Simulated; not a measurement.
# Formation energy of W_Hf in HfO₂

W on a Hf site (W_Hf) in HfO₂ (P2₁/c), in a supercell of 96 atoms. The energies are HSE06 results of an electronic-structure code, at geometries from r²SCAN. Formation energies are given with chemical potentials of the pure elements. For Hf that is the Hf-rich limit. Other conditions shift all charge states alike, by an amount that depends on the compounds of W too. The solid line is the lowest formation energy, dotted lines continue each charge state, and the slope is the charge.

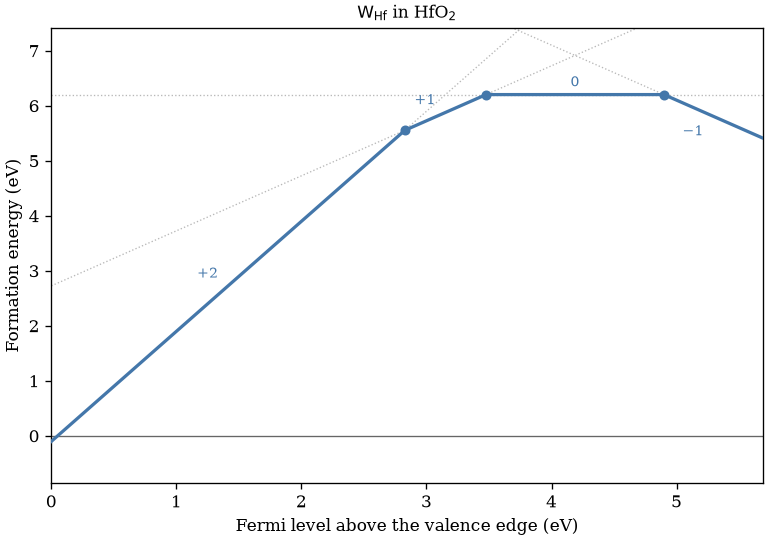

From the valence edge to the conduction edge the lowest charge state goes +2 → +1 → 0 → −1. The transition levels are ε(+2/+1) = 2.83 eV, ε(+1/0) = 3.48 eV and ε(0/−1) = 4.90 eV above the valence edge. The formation energy is negative below about 0.0 eV; the crystal would take up the defect until the Fermi level leaves that range.

Charge states from +2 to −1 were run. The corrections for finite cell size reach 0.25 eV. The gap is 5.69 eV in HSE06. W is taken from the pure element. If one of its compounds is more stable under these conditions, the defect costs more, by the same amount in every charge state.

Values given without a source come from calculations.

Measured cost of this study's runs, whether or not they are used above, on shared hosts:

| run | level | formula | atoms | charge | k-mesh | cutoff | hardware | runs | wall time |
| --- | --- | --- | --- | --- | --- | --- | --- | --- | --- |
| SCF and fields at the nuclei | HSE06, spin-polarised | Hf31WO64 | 96 | -1 | 1×1×1 | 420 eV | 1 × NVIDIA GB200 with 32 threads of Arm Neoverse V2 | 2 | 26 to 28 s each |
| SCF | HSE06 | Hf31WO64 | 96 | 0 | 1×1×1 | 420 eV | 1 × NVIDIA GB200 with 32 threads of Arm Neoverse V2 | 1 | 15 s |
| SCF and fields at the nuclei | HSE06, spin-polarised | Hf31WO64 | 96 | 0 | 1×1×1 | 420 eV | 1 × NVIDIA GB200 with 32 threads of Arm Neoverse V2 | 1 | 27 s |
| SCF and fields at the nuclei | HSE06, spin-polarised | Hf31WO64 | 96 | +1 | 1×1×1 | 420 eV | 1 × NVIDIA GB200 with 32 threads of Arm Neoverse V2 | 1 | 27 s |
| SCF | HSE06 | Hf31WO64 | 96 | +2 | 1×1×1 | 420 eV | 1 × NVIDIA GB200 with 32 threads of Arm Neoverse V2 | 1 | 13 s |
| SCF and bands | HSE06 | HfO2 | 12 | 0 | 2×2×2 | 420 eV | 1 × NVIDIA GB200 with 32 threads of Arm Neoverse V2 | 1 | 1.9 min |
| place-levels (post-processing) | HSE06 | Hf31WO64 | 96 | 0 | – | – | 32 threads of Arm Neoverse V2 | 1 | 0.36 s |

Each time is that of one step. Some steps read the files of earlier runs, which need not all be listed here.
